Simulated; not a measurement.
Si16C17: nudged elastic band (part 1 of 3)

- system: Si16C17 (defect cell, 33 atoms in the cell)
- method: DFT PBE, scalar-relativistic, plane waves, PAW, no spin polarisation

The structure derives from a Materials Project entry.

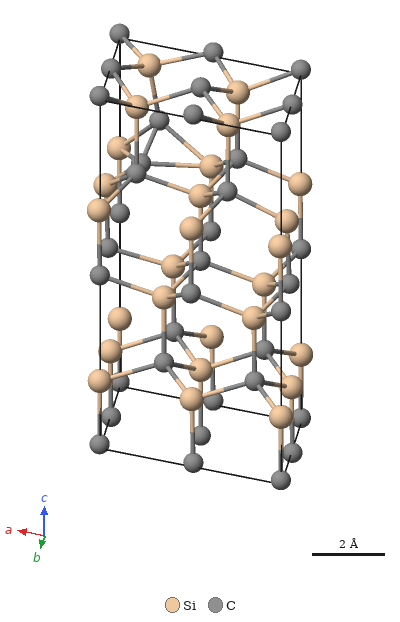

Fig. 1: The input geometry (ball-and-stick view of the cell of the calculation, seen at an oblique angle).

Input file
```yaml
crystal:
  lattice:
    - [-3.0941201812, -5.3591733585, 0.0]
    - [6.1882403624, -1.0e-10, 0.0]
    - [0.0, 0.0, 10.1293391981]
  atoms:
    - { symbol: Si, position: [0.3314790526, 0.1639299506, 0.9420973246] }
    - { symbol: Si, position: [0.3289792222, 0.6634668697, 0.9376582915] }
    - { symbol: Si, position: [0.8225105195, 0.1460124854, 0.965665676] }
    - { symbol: Si, position: [0.8335183584, 0.6634792773, 0.9376550434] }
    - { symbol: Si, position: [0.1691550728, 0.8392511249, 0.4317726719] }
    - { symbol: Si, position: [0.1676459873, 0.3383973771, 0.4383694701] }
    - { symbol: Si, position: [0.6659730613, 0.8328916565, 0.4382169906] }
    - { symbol: Si, position: [0.6697995712, 0.3383957342, 0.4383748603] }
    - { symbol: Si, position: [0.4953836061, 0.0022652376, 0.683631117] }
    - { symbol: Si, position: [0.5003482373, 0.5016694837, 0.6877800691] }
    - { symbol: Si, position: [1.0059362186, 0.0023018257, 0.6836095166] }
    - { symbol: Si, position: [1.0202066374, 0.5413980543, 0.671711733] }
    - { symbol: Si, position: [0.4947117405, -0.0027266042, 0.1932133432] }
    - { symbol: Si, position: [0.4996078545, 0.5001770267, 0.1879336769] }
    - { symbol: Si, position: [1.0015990091, -0.0027211061, 0.1932122952] }
    - { symbol: Si, position: [0.998970801, 0.4989090742, 0.1896586836] }
    - { symbol: C, position: [0.3341983989, 0.1693528028, 0.7524511248] }
    - { symbol: C, position: [0.3333327832, 0.6699521734, 0.7480016521] }
    - { symbol: C, position: [0.8596571249, 0.2201893222, 0.6939992447] }
    - { symbol: C, position: [0.8356498299, 0.6699834874, 0.7479958085] }
    - { symbol: C, position: [0.165401844, 0.8317689254, 0.2496901829] }
    - { symbol: C, position: [0.1670467317, 0.3329155115, 0.2502241406] }
    - { symbol: C, position: [0.6656624601, 0.832287548, 0.2512535377] }
    - { symbol: C, position: [0.6649024994, 0.3329098544, 0.2502280037] }
    - { symbol: C, position: [0.0012302277, 0.0010660481, 0.4972324903] }
    - { symbol: C, position: [0.0079393905, 0.5168257308, 0.489160151] }
    - { symbol: C, position: [0.4989004185, 0.0010691216, 0.4972482475] }
    - { symbol: C, position: [0.5000005501, 0.5009548737, 0.5013669009] }
    - { symbol: C, position: [0.0034840543, -0.0091465794, 0.0101884579] }
    - { symbol: C, position: [-0.0049743589, 0.4910314368, 0.0004136895] }
    - { symbol: C, position: [0.4863827047, -0.0091593706, 0.0101931469] }
    - { symbol: C, position: [0.4994277537, 0.4998229733, -0.0007023544] }
    - { symbol: C, position: [0.7772822929, 1.0556034287, 0.7961485858] }
basis:
  ecutwfc: 420
  xc_grid: 2
kpoints:
  mp_grid: { grid: [2, 2, 2], shift: [0.0, 0.0, 0.0] }
hamiltonian:
  xc: pbe
scf:
  occupations: { method: gaussian, width: 0.02 }
output:
  forces: true
neb:
  images: 5
  f_tol: 0.05
  max_iterations: 70
  order_check: false
  final_atoms:
    - { symbol: Si, position: [0.3314790526, 0.167549102, 0.9420973246] }
    - { symbol: Si, position: [0.3289792222, 0.6655123525, 0.9376582915] }
    - { symbol: Si, position: [0.8335183584, 0.1700390811, 0.9376550434] }
    - { symbol: Si, position: [0.8225105195, 0.6764980342, 0.965665676] }
    - { symbol: Si, position: [0.1676459873, 0.8292486102, 0.4383694701] }
    - { symbol: Si, position: [0.1691550728, 0.3299039479, 0.4317726719] }
    - { symbol: Si, position: [0.6659730613, 0.8330814048, 0.4382169906] }
    - { symbol: Si, position: [0.6697995712, 0.331403837, 0.4383748603] }
    - { symbol: Si, position: [0.5003482373, -0.0013212465, 0.6877800691] }
    - { symbol: Si, position: [0.4953836061, 0.4931183685, 0.683631117] }
    - { symbol: Si, position: [1.0059362186, 0.0036343929, 0.6836095166] }
    - { symbol: Si, position: [1.0202066374, 0.4788085831, 0.671711733] }
    - { symbol: Si, position: [0.4996078545, -0.0005691722, 0.1879336769] }
    - { symbol: Si, position: [0.4947117405, 0.4974383447, 0.1932133432] }
    - { symbol: Si, position: [1.0015990091, 0.0043201152, 0.1932122952] }
    - { symbol: Si, position: [0.998970801, 0.5000617268, 0.1896586836] }
    - { symbol: C, position: [0.3341983989, 0.164845596, 0.7524511248] }
    - { symbol: C, position: [0.3333327832, 0.6633806098, 0.7480016521] }
    - { symbol: C, position: [0.8356498299, 0.1656663426, 0.7479958085] }
    - { symbol: C, position: [0.8596571249, 0.6394678027, 0.6939992447] }
    - { symbol: C, position: [0.1670467317, 0.8341312202, 0.2502241406] }
    - { symbol: C, position: [0.165401844, 0.3336329186, 0.2496901829] }
    - { symbol: C, position: [0.6656624601, 0.8333749122, 0.2512535377] }
    - { symbol: C, position: [0.6649024994, 0.331992645, 0.2502280037] }
    - { symbol: C, position: [0.0012302277, 0.0001641796, 0.4972324903] }
    - { symbol: C, position: [0.0079393905, 0.4911136597, 0.489160151] }
    - { symbol: C, position: [0.5000005501, -0.0009543236, 0.5013669009] }
    - { symbol: C, position: [0.4989004185, 0.497831297, 0.4972482475] }
    - { symbol: C, position: [0.0034840543, 0.0126306336, 0.0101884579] }
    - { symbol: C, position: [-0.0049743589, 0.5039942042, 0.0004136895] }
    - { symbol: C, position: [0.4994277537, -0.0003952196, -0.0007023544] }
    - { symbol: C, position: [0.4863827047, 0.4955420753, 0.0101931469] }
    - { symbol: C, position: [0.7772822929, 0.7216788642, 0.7961485858] }
```

Hardware: 4 threads of Intel Xeon @ 2.50GHz (Skylake/Cascade Lake), 189 GiB of memory available, shared host.

Launch command:
```bash
dft run input.yaml --threads 4 --pin off --max-ram 10240MiB --backend cpu --events-out ev --progress --plain --runs-dir out
```

Log
```
Warning: neb: disabling space-group detection — the band's intermediate images generally break the endpoint symmetry, so no spatial operation reduces the k-mesh or symmetrises the density, except that a semilocal band can use its path's symmetry ahead of convergence; time reversal is kept, so that k and −k are solved as one point where they differ and the mesh holds both, and exact exchange and, on two spinor components, a DFT+U term hold to it where the run has them: on two components no moment then forms, and a state that bears one, which a typed moment (crystal.atoms[].spin; refused beside efield: under a hybrid functional) reaches, can lie lower, under hf by electronvolts; crystal.symmetry.detect: false (a key that needs symmetry detection or time reversal refuses this as the deck is read) with time_reversal: false beside it drops time reversal too
Engine: dft, x86_64-unknown-linux-gnu
Pseudopotentials: kind: paw
Pseudopotential: Si, paw, valence charge 4, recommended cutoff 420 eV (normal), Si.paw
Pseudopotential: C, paw, valence charge 4, recommended cutoff 420 eV (normal), C.paw
Functional definition: PBE
  parameter kappa = 0.804
  parameter beta = 0.06672455060314922
  exchange = pbe_x(kappa = kappa, mu = beta*pi^2/3)
  correlation = pbe_c(beta = beta)
parallel-image band execution: 4 concurrent image workers
NEB image 0
Crystal: 33 atoms, lattice volume = 335.928 Å³
Basis set: ecut = 420 eV, 6603 PW (Γ), exchange–correlation on 90×90×144 points (8 copies of the dense FFT grid, shifted against one another)
Bands: 99, of which v1, the nominal top of the filled ones, is band 66 counted from 1 (65 counted from 0)
Symmetry: 1 space group operations
k-points: 8
Non-local potential: Si, projectors of the file, l = 0: 2, l = 1: 2, l = 2: 2
Non-local potential: C, projectors of the file, l = 0: 2, l = 1: 2, l = 2: 1
PAW form: soft (Blöchl's): semilocal exchange-correlation on the pseudo side does not see the compensation charge
PAW one-centre angular grid: Si, 110 points (default); XC on 64 Gauss nodes
PAW one-centre angular grid: C, 110 points (default); XC on 64 Gauss nodes
Initial density: superposition of atomic densities (neutral atoms: chi_scale 0, normalization atom), corrected by the library's trained network
Initial wavefunctions: pseudopotential atomic-orbital guess
Functional: x = pbe(κ = 0.804, μ = 0.2195149727645171), c = pbe(β = 0.06672455060314922)
SCF iter   1: F=—  HF=-14438.097629 eV  |F-HF|=—  |Δ(HF+E_count)|=         —  Δρ=5.50e-3  dr2=1.65e-1  ethr=1.77e-3  ⟨swp⟩=6.0  Hψ=3652  notcnv=0  defer=107
preconditioner: auto → Resta (q_TF=auto, 2.335 Å⁻¹)  ε∞=4.8  [insulator: Δε(μ)=0.817 eV  Ē_g=11.891 eV  σ=0.020 eV  W_gap=1.00  n_scr=66 (ndim 8)  ℏωp=23.3 eV  f_vac=0.000  D(μ)=0.00/eV (n_scr^D=0)  ε∞_Penn≈4.8]
SCF iter   2: F=—  HF=-14438.065884 eV  |F-HF|=—  |Δ(HF+E_count)|=   3.17e-2  Δρ=2.73e-3  dr2=3.05e-2  ethr=1.25e-4  ⟨swp⟩=2.1  Hψ=1125  notcnv=0  defer=210
SCF iter   3: F=—  HF=-14438.059908 eV  |F-HF|=—  |Δ(HF+E_count)|=   5.98e-3  Δρ=8.30e-4  dr2=3.15e-3  ethr=2.31e-5  ⟨swp⟩=2.0  Hψ=1162  notcnv=0  defer=211
SCF iter   4: F=—  HF=-14438.059452 eV  |F-HF|=—  |Δ(HF+E_count)|=   4.56e-4  Δρ=2.28e-4  dr2=2.16e-4  ethr=2.39e-6  ⟨swp⟩=2.0  Hψ=1109  notcnv=0  defer=211
SCF iter   5: F=—  HF=-14438.059467 eV  |F-HF|=—  |Δ(HF+E_count)|=   1.50e-5  Δρ=7.74e-5  dr2=2.17e-5  ethr=1.64e-7  ⟨swp⟩=2.0  Hψ=1109  notcnv=0  defer=211
SCF iter   6: F=—  HF=-14438.059538 eV  |F-HF|=—  |Δ(HF+E_count)|=   7.17e-5  Δρ=2.24e-5  dr2=1.51e-6  ethr=1.65e-8  ⟨swp⟩=2.0  Hψ=1219  notcnv=0  defer=211
SCF iter   7: F=-14438.059539 eV  HF=-14438.059539 eV  |F-HF|=1.10e-8  |Δ(HF+E_count)|=   7.01e-7  Δρ=4.92e-6  dr2=8.52e-8  ethr=7.58e-11  ⟨swp⟩=3.0  Hψ=2859  notcnv=0
SCF 1 converged in 7 iterations: F = -14438.059539 eV  dr2 = 8.52e-8
  greatest PAW one-centre occupation: 0.694 electrons in one spin orbital (limit 2), on the C atom at site 18 (counted from 0), in its partial waves of l = 0
NSCF: frozen V_eff on 8 k-points
NEB image 6
SCF iter   1: F=—  HF=-14438.097427 eV  |F-HF|=—  |Δ(HF+E_count)|=         —  Δρ=5.50e-3  dr2=1.65e-1  ethr=1.77e-3  ⟨swp⟩=6.0  Hψ=3655  notcnv=0  defer=105
SCF iter   2: F=—  HF=-14438.065881 eV  |F-HF|=—  |Δ(HF+E_count)|=   3.15e-2  Δρ=2.73e-3  dr2=3.05e-2  ethr=1.25e-4  ⟨swp⟩=2.1  Hψ=1125  notcnv=0  defer=210
SCF iter   3: F=—  HF=-14438.059912 eV  |F-HF|=—  |Δ(HF+E_count)|=   5.97e-3  Δρ=8.27e-4  dr2=3.12e-3  ethr=2.31e-5  ⟨swp⟩=2.0  Hψ=1162  notcnv=0  defer=211
SCF iter   4: F=—  HF=-14438.059470 eV  |F-HF|=—  |Δ(HF+E_count)|=   4.42e-4  Δρ=2.27e-4  dr2=2.14e-4  ethr=2.37e-6  ⟨swp⟩=2.0  Hψ=1109  notcnv=0  defer=211
SCF iter   5: F=—  HF=-14438.059482 eV  |F-HF|=—  |Δ(HF+E_count)|=   1.16e-5  Δρ=7.72e-5  dr2=2.18e-5  ethr=1.62e-7  ⟨swp⟩=2.0  Hψ=1109  notcnv=0  defer=211
SCF iter   6: F=—  HF=-14438.059538 eV  |F-HF|=—  |Δ(HF+E_count)|=   5.64e-5  Δρ=2.24e-5  dr2=1.50e-6  ethr=1.65e-8  ⟨swp⟩=2.0  Hψ=1219  notcnv=0  defer=211
SCF iter   7: F=-14438.059539 eV  HF=-14438.059539 eV  |F-HF|=9.92e-9  |Δ(HF+E_count)|=   7.04e-7  Δρ=4.90e-6  dr2=8.48e-8  ethr=7.58e-11  ⟨swp⟩=3.0  Hψ=2859  notcnv=0
SCF 2 converged in 7 iterations: F = -14438.059539 eV  dr2 = 8.48e-8
[... from here on the iterations of each SCF are left out, up to the last one ...]
NSCF: frozen V_eff on 8 k-points
NEB end point (image 0): max|allowed force component| = 2.202e-3 eV/Å (the criterion of neb.relax_end_points is 1.000e-2)
NEB end point (image 6): max|allowed force component| = 2.200e-3 eV/Å (the criterion of neb.relax_end_points is 1.000e-2)
NEB image 1
preconditioner: auto → Resta (q_TF=auto, 2.335 Å⁻¹)  ε∞=4.9  [insulator: Δε(μ)=0.704 eV  Ē_g=11.848 eV  σ=0.020 eV  W_gap=1.00  n_scr=66 (ndim 8)  ℏωp=23.3 eV  f_vac=0.000  D(μ)=0.00/eV (n_scr^D=0)  ε∞_Penn≈4.9]
SCF 3 converged in 7 iterations: F = -14437.325001 eV  dr2 = 7.50e-8
NEB image 2
preconditioner: auto → Resta (q_TF=auto, 2.335 Å⁻¹)  ε∞=4.9  [insulator: Δε(μ)=0.361 eV  Ē_g=11.781 eV  σ=0.020 eV  W_gap=1.00  n_scr=66 (ndim 8)  ℏωp=23.3 eV  f_vac=0.000  D(μ)=0.00/eV (n_scr^D=0)  ε∞_Penn≈4.9]
SCF 4 converged in 8 iterations: F = -14435.633855 eV  dr2 = 2.00e-8
NEB image 3
preconditioner: auto → Kerker (q_TF=auto, 2.335 Å⁻¹)  [metal: Δε(μ)=0.009 eV  Ē_g=11.742 eV  σ=0.020 eV  W_gap=0.26  n_scr=66 (ndim 8)  ℏωp=23.3 eV  f_vac=0.000  D(μ)=26.70/eV (n_scr^D=312)]
SCF 5 converged in 9 iterations: F = -14434.590421 eV  dr2 = 6.18e-8
NEB image 4
preconditioner: auto → Resta (q_TF=auto, 2.335 Å⁻¹)  ε∞=4.9  [insulator: Δε(μ)=0.361 eV  Ē_g=11.782 eV  σ=0.020 eV  W_gap=1.00  n_scr=66 (ndim 8)  ℏωp=23.3 eV  f_vac=0.000  D(μ)=0.00/eV (n_scr^D=0)  ε∞_Penn≈4.9]
SCF 6 converged in 8 iterations: F = -14435.633855 eV  dr2 = 2.01e-8
NEB image 5
SCF 7 converged in 7 iterations: F = -14437.325001 eV  dr2 = 7.53e-8
NEB iter   1: max|band force component| = 4.463e0 eV/Å  barrier→ = 3.4691 eV  barrier← = 3.4691 eV  Δτ_max = 0.1491 Å  (53 SCF iters)
NEB image 1
Initial density: handed on by an earlier stage of this run
Initial wavefunctions: those handed on with the density
preconditioner: auto → Resta (q_TF=auto, 2.335 Å⁻¹)  ε∞=4.8  [insulator: Δε(μ)=0.725 eV  Ē_g=11.870 eV  σ=0.020 eV  W_gap=1.00  n_scr=66 (ndim 8)  ℏωp=23.3 eV  f_vac=0.000  D(μ)=0.00/eV (n_scr^D=0)  ε∞_Penn≈4.8]
SCF 8 converged in 7 iterations: F = -14437.633521 eV  dr2 = 6.85e-8
NEB image 2
preconditioner: auto → Resta (q_TF=auto, 2.335 Å⁻¹)  ε∞=4.9  [insulator: Δε(μ)=0.389 eV  Ē_g=11.825 eV  σ=0.020 eV  W_gap=1.00  n_scr=66 (ndim 8)  ℏωp=23.3 eV  f_vac=0.000  D(μ)=0.00/eV (n_scr^D=0)  ε∞_Penn≈4.9]
SCF 9 converged in 8 iterations: F = -14436.576748 eV  dr2 = 3.45e-8
NEB image 3
preconditioner: auto → Kerker (q_TF=auto, 2.335 Å⁻¹)  [metal: Δε(μ)=0.007 eV  Ē_g=11.792 eV  σ=0.020 eV  W_gap=0.18  n_scr=66 (ndim 8)  ℏωp=23.3 eV  f_vac=0.000  D(μ)=27.45/eV (n_scr^D=312)]
SCF 10 converged in 10 iterations: F = -14435.774575 eV  dr2 = 2.64e-8
NEB image 4
SCF 11 converged in 8 iterations: F = -14436.576748 eV  dr2 = 3.46e-8
NEB image 5
SCF 12 converged in 7 iterations: F = -14437.633521 eV  dr2 = 6.90e-8
NEB iter   2: max|band force component| = 2.962e0 eV/Å  barrier→ = 2.2850 eV  barrier← = 2.2850 eV  Δτ_max = 0.1968 Å  (40 SCF iters)
[... from here on the SCF iterations and repeated set-up lines of each step are left out, up to the last step ...]
NEB image 1
SCF 13 converged in 7 iterations: F = -14437.686496 eV  dr2 = 7.78e-8
NEB image 2
SCF 14 converged in 8 iterations: F = -14436.798251 eV  dr2 = 2.91e-8
NEB image 3
SCF 15 converged in 10 iterations: F = -14436.062554 eV  dr2 = 3.81e-8
NEB image 4
SCF 16 converged in 8 iterations: F = -14436.798251 eV  dr2 = 2.93e-8
NEB image 5
SCF 17 converged in 7 iterations: F = -14437.686496 eV  dr2 = 7.79e-8
NEB iter   3: max|band force component| = 2.696e0 eV/Å  barrier→ = 1.9970 eV  barrier← = 1.9970 eV  Δτ_max = 0.1222 Å  (40 SCF iters)
NEB image 1
SCF 18 converged in 7 iterations: F = -14437.741237 eV  dr2 = 2.25e-8
NEB image 2
SCF 19 converged in 8 iterations: F = -14436.987055 eV  dr2 = 2.75e-8
NEB image 3
SCF 20 converged in 10 iterations: F = -14436.294368 eV  dr2 = 2.23e-8
NEB image 4
SCF 21 converged in 8 iterations: F = -14436.987055 eV  dr2 = 2.76e-8
NEB image 5
SCF 22 converged in 7 iterations: F = -14437.741237 eV  dr2 = 2.25e-8
NEB iter   4: max|band force component| = 9.658e-1 eV/Å  barrier→ = 1.7652 eV  barrier← = 1.7652 eV  Δτ_max = 0.0378 Å  (40 SCF iters)
NEB image 1
SCF 23 converged in 6 iterations: F = -14437.741466 eV  dr2 = 4.51e-8
NEB image 2
SCF 24 converged in 7 iterations: F = -14437.042733 eV  dr2 = 2.12e-8
NEB image 3
SCF 25 converged in 9 iterations: F = -14436.404348 eV  dr2 = 1.82e-8
NEB image 4
SCF 26 converged in 7 iterations: F = -14437.042733 eV  dr2 = 2.12e-8
NEB image 5
SCF 27 converged in 6 iterations: F = -14437.741466 eV  dr2 = 4.51e-8
NEB iter   5: max|band force component| = 4.000e-1 eV/Å  barrier→ = 1.6552 eV  barrier← = 1.6552 eV  CI = image 3  Δτ_max = 0.0431 Å  (35 SCF iters)
```

The PBE path search behind this (33 atoms in its input) took 17 min of wall time on 4 threads of Intel Xeon at 2.5 GHz (Skylake/Cascade Lake). The machine was shared with other jobs. The program was a development build.
